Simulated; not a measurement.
**BGeO (quartet): RPA-PBE over vertical spin and charge gaps, cc-pVTZ**

Aim: run BGeO (quartet) with these functionals over vertical spin and charge gaps, and hold them against the top wave-function level at the same points.

Method: cc-pVTZ, all electrons in the functionals, frozen cores in the correlation of double hybrids and RPA; program: unnamed code, Gaussian basis.

To be run: RPA-PBE, at charge 0, quartet; charge 0, doublet; charge 0, sextet; charge 1, triplet; charge 1, quintet.

8 further runs of the same task are left out: 3 for a known fault of the program, 5 set aside as unsound or not needed.

### Step 1. What is computed

The geometry is a PBE0/def2-TZVP stationary point (not a proven minimum). No spin-orbit coupling is included. The filled d shell of Ge may be among the frozen orbitals whatever the setting's name suggests; the logs give the count.

3 atoms, charge 0, spin multiplicity 4.

Atoms are counted from 1 here; the program's logs count them from 0.

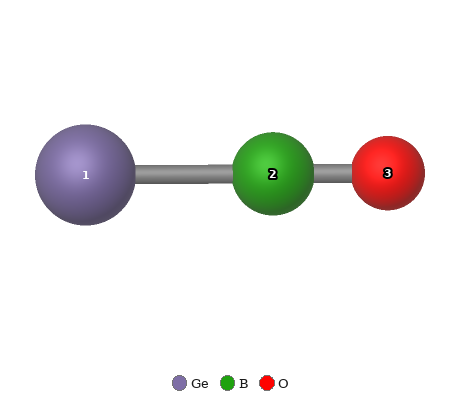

The structure; germanium purple, boron green, oxygen red; atoms are numbered from 1 in the order of the file.

Geometry (Å):

```xyz
3

Ge    0.0000    0.0000    1.7191
B     0.0000    0.0000   -0.2555
O     0.0000    0.0000   -1.4636
```

No dispersion term is added.

The geometry shown and the zero of energy belong to the point charge 0, quartet. The yardstick, UCCSD(T), and other wave-function levels (R restricted, U unrestricted, valence and pair active spaces) come from earlier runs.

### Step 2. RPA-PBE, charge 0, quartet

in.yaml reads:

```yaml
crystal:
  periodic: [false, false, false]
  atoms:
    - {symbol: Ge, position_ang: [0.000000, 0.000000, 1.719100]}
    - {symbol: B, position_ang: [0.000000, 0.000000, -0.255500]}
    - {symbol: O, position_ang: [0.000000, 0.000000, -1.463600]}
basis:
  gaussian: {orbitals: cc-pVTZ}
magnetization: {spin_polarized: true, initial_magnetization: 3}
hamiltonian: {xc: {name: PBE}}
correlation: {method: rpa, electrons: outside_noble_gas}
```

Launch:

```console
dft run in.yaml --threads 2 --pin off --events-out ev --progress --plain --max-ram 16896MiB --backend cuda --devices 0, --max-vram 18GiB
```

The program printed:

```text
Functional definition: PBE
  name "PBE"
  cite "Perdew, Burke & Ernzerhof, Phys. Rev. Lett. 77, 3865 (1996) doi:10.1103/PhysRevLett.77.3865"
  parent pbe
  parameter kappa = 0.804
  parameter beta = 0.06672455060314922
  exchange = pbe_x(kappa = kappa, mu = beta*pi^2/3)
  correlation = pbe_c(beta = beta)
657 factors; integrals over basis functions are off by at most 1.5e-3 eV
mean field evaluation 1: about -59217.2391 eV, gradient 5.3e1 eV
mean field evaluation 2: about -59217.2364 eV, gradient 5.3e1 eV
mean field evaluation 4: about -59226.9227 eV, gradient 2.1e1 eV
mean field evaluation 8: about -59229.6359 eV, gradient 9.2e-1 eV
mean field evaluation 16: about -59229.6378 eV, gradient 1.0e-4 eV
mean field evaluation 32: about -59228.2255 eV, gradient 4.8e0 eV
mean field evaluation 64: about -59145.2240 eV, gradient 6.4e1 eV
mean field -59229.63781299 eV, -2176.6490423369 hartree, gradient 4.6e-6 eV, S^2 3.751484; 3 other end points of the search recorded, 0 dependent functions left out
16 core orbitals not correlated: weight in the atoms' cores, before any rotation towards them, 0.998 or more for the frozen orbitals, at most 0.001 for the correlated occupied ones
reference -59182.26415495 eV, -2174.9080925148 hartree; 8, 5 occupied and 79, 82 virtual orbitals, 657 factors
Total energy: -59198.96582366 eV, -2175.5218675193 hartree
```

Wall time 2.6 s (1 × H100 (card shared with other runs) with 2 threads of AMD EPYC 7R13, shared host); peak host memory 0.84 GiB.

From the report: ⟨S²⟩ of the determinant 3.751 (pure quartet: 3.75).

### Step 3. RPA-PBE, charge 0, doublet

Changes to in.yaml since step 2:

```diff
@@ -8,3 +8,3 @@
   gaussian: {orbitals: cc-pVTZ}
-magnetization: {spin_polarized: true, initial_magnetization: 3}
+magnetization: {spin_polarized: true, initial_magnetization: 1}
 hamiltonian: {xc: {name: PBE}}
```

The command is unchanged.

The program printed (excerpt; [...] marks lines left out):

```text
Functional definition: PBE
  name "PBE"
  cite "Perdew, Burke & Ernzerhof, Phys. Rev. Lett. 77, 3865 (1996) doi:10.1103/PhysRevLett.77.3865"
  parent pbe
[...]
657 factors; integrals over basis functions are off by at most 1.5e-3 eV
[...]
mean field -59231.24077775 eV, -2176.7079502055 hartree, gradient 3.0e-6 eV, S^2 0.752584; 3 other end points of the search recorded, 0 dependent functions left out
16 core orbitals not correlated: weight in the atoms' cores, before any rotation towards them, 0.999 or more for the frozen orbitals, at most 0.001 for the correlated occupied ones
reference -59183.36532012 eV, -2174.9485595884 hartree; 7, 6 occupied and 80, 81 virtual orbitals, 657 factors
Total energy: -59200.63209893 eV, -2175.5831020062 hartree
```

Wall time 9.5 s (1 × H100 (card shared with other runs) with 2 threads of AMD EPYC 7R13, shared host); peak host memory 0.84 GiB.

From the report: ⟨S²⟩ of the determinant 0.753 (pure doublet: 0.75).

From charge 0, quartet: -160.8 kJ/mol.

### Step 4. RPA-PBE, charge 0, sextet

Changes to in.yaml since step 3:

```diff
@@ -8,3 +8,3 @@
   gaussian: {orbitals: cc-pVTZ}
-magnetization: {spin_polarized: true, initial_magnetization: 1}
+magnetization: {spin_polarized: true, initial_magnetization: 5}
 hamiltonian: {xc: {name: PBE}}
```

Same command.

The program printed (excerpt; [...] marks lines left out):

```text
Functional definition: PBE
  name "PBE"
  cite "Perdew, Burke & Ernzerhof, Phys. Rev. Lett. 77, 3865 (1996) doi:10.1103/PhysRevLett.77.3865"
  parent pbe
[...]
657 factors; integrals over basis functions are off by at most 1.5e-3 eV
[...]
mean field -59222.05787351 eV, -2176.3704846989 hartree, gradient 2.9e-6 eV, S^2 8.755212; 12 other end points of the search recorded, 0 dependent functions left out
16 core orbitals not correlated: weight in the atoms' cores, before any rotation towards them, 0.998 or more for the frozen orbitals, at most 0.001 for the correlated occupied ones
reference -59176.75991248 eV, -2174.7058153353 hartree; 9, 4 occupied and 78, 83 virtual orbitals, 657 factors
Total energy: -59191.55922161 eV, -2175.2496799145 hartree
```

It took 16 s on 1 × H100 (card shared with other runs) with 2 threads of AMD EPYC 7R13, shared host; peak host memory 0.84 GiB.

From the report: ⟨S²⟩ of the determinant 8.755 (pure sextet: 8.75).

From charge 0, quartet: +714.6 kJ/mol.

### Step 5. RPA-PBE, charge 1, triplet

Changes to in.yaml since step 4:

```diff
@@ -8,3 +8,4 @@
   gaussian: {orbitals: cc-pVTZ}
-magnetization: {spin_polarized: true, initial_magnetization: 5}
+total_charge: 1
+magnetization: {spin_polarized: true, initial_magnetization: 2}
 hamiltonian: {xc: {name: PBE}}
```

Same command.

The program printed (excerpt; [...] marks lines left out):

```text
Functional definition: PBE
  name "PBE"
  cite "Perdew, Burke & Ernzerhof, Phys. Rev. Lett. 77, 3865 (1996) doi:10.1103/PhysRevLett.77.3865"
  parent pbe
[...]
657 factors; integrals over basis functions are off by at most 1.5e-3 eV
[...]
mean field -59220.76394619 eV, -2176.3229337471 hartree, gradient 9.5e-7 eV, S^2 2.006438; 9 other end points of the search recorded, 0 dependent functions left out
16 core orbitals not correlated: weight in the atoms' cores, before any rotation towards them, 0.999 or more for the frozen orbitals, at most 0.001 for the correlated occupied ones
reference -59173.35032717 eV, -2174.5805153861 hartree; 7, 5 occupied and 80, 82 virtual orbitals, 657 factors
Total energy: -59189.97532986 eV, -2175.1914729661 hartree
```

Wall time 14 s (1 × H100 (card shared with other runs) with 2 threads of AMD EPYC 7R13, shared host); peak host memory 0.83 GiB.

From the report: ⟨S²⟩ of the determinant 2.006 (pure triplet: 2.00).

From charge 0, quartet: +867.5 kJ/mol.

### Step 6. RPA-PBE, charge 1, quintet

Changes to in.yaml since step 5:

```diff
@@ -9,3 +9,3 @@
 total_charge: 1
-magnetization: {spin_polarized: true, initial_magnetization: 2}
+magnetization: {spin_polarized: true, initial_magnetization: 4}
 hamiltonian: {xc: {name: PBE}}
```

The command is unchanged.

The program printed (excerpt; [...] marks lines left out):

```text
Functional definition: PBE
  name "PBE"
  cite "Perdew, Burke & Ernzerhof, Phys. Rev. Lett. 77, 3865 (1996) doi:10.1103/PhysRevLett.77.3865"
  parent pbe
[...]
657 factors; integrals over basis functions are off by at most 1.5e-3 eV
[...]
mean field -59217.07554555 eV, -2176.1873875236 hartree, gradient 2.3e-6 eV, S^2 6.003355; 4 other end points of the search recorded, 0 dependent functions left out
16 core orbitals not correlated: weight in the atoms' cores, before any rotation towards them, 0.998 or more for the frozen orbitals, at most 0.001 for the correlated occupied ones
reference -59171.81965567 eV, -2174.5242642460 hartree; 8, 4 occupied and 79, 83 virtual orbitals, 657 factors
Total energy: -59186.45916224 eV, -2175.0622561893 hartree
```

Wall time 14 s (1 × H100 (card shared with other runs) with 2 threads of AMD EPYC 7R13, shared host); peak host memory 0.83 GiB.

From the report: ⟨S²⟩ of the determinant 6.003 (pure quintet: 6.00).

From charge 0, quartet: +1206.7 kJ/mol.

### Step 7. The comparison

No level is safe as a reference over these points; UCCSD(T) serves as a yardstick only. It comes from earlier runs at the same points. Energies in kJ/mol, counted from charge 0, quartet; blanks weren't run or aren't comparable.

```
   level  quartet to doublet  quartet to sextet  ionisation to the triplet cation  ionisation to the quintet cation
UCCSD(T)              -140.7              729.6                             866.3                            1205.1
 RPA-PBE              -160.8              714.6                             867.5                            1206.7
```

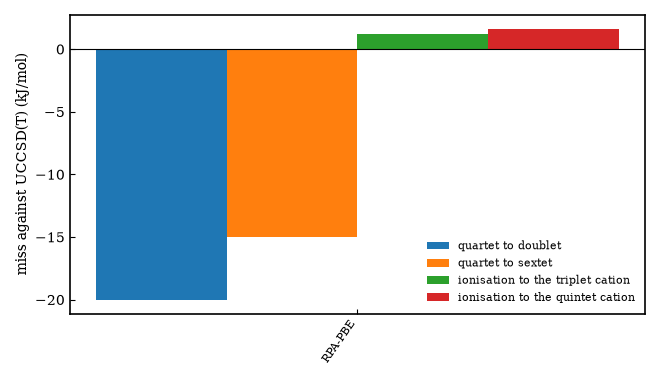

Misses of the gaps against UCCSD(T).

Largest miss and mean time a point (UCCSD(T) took 21 s a point; shared hosts):

```
  level  largest miss (kJ/mol)               where  time a point
RPA-PBE                  -20.0  quartet to doublet          11 s
```

### Step 8. What came out

```
                                  quantity                              value
              quartet to doublet, UCCSD(T)                      -140.7 kJ/mol
               quartet to sextet, UCCSD(T)                       729.6 kJ/mol
ionisation to the triplet cation, UCCSD(T)                       866.3 kJ/mol
ionisation to the quintet cation, UCCSD(T)                      1205.1 kJ/mol
                     largest miss, RPA-PBE  -20.0 kJ/mol (quartet to doublet)
```

What this shows: RPA-PBE strays by up to 20.0 kJ/mol, at quartet to doublet. Functionals and the yardstick converge differently with the basis, so part of each miss in cc-pVTZ is the basis. The yardstick itself may be off where one determinant is a poor start.
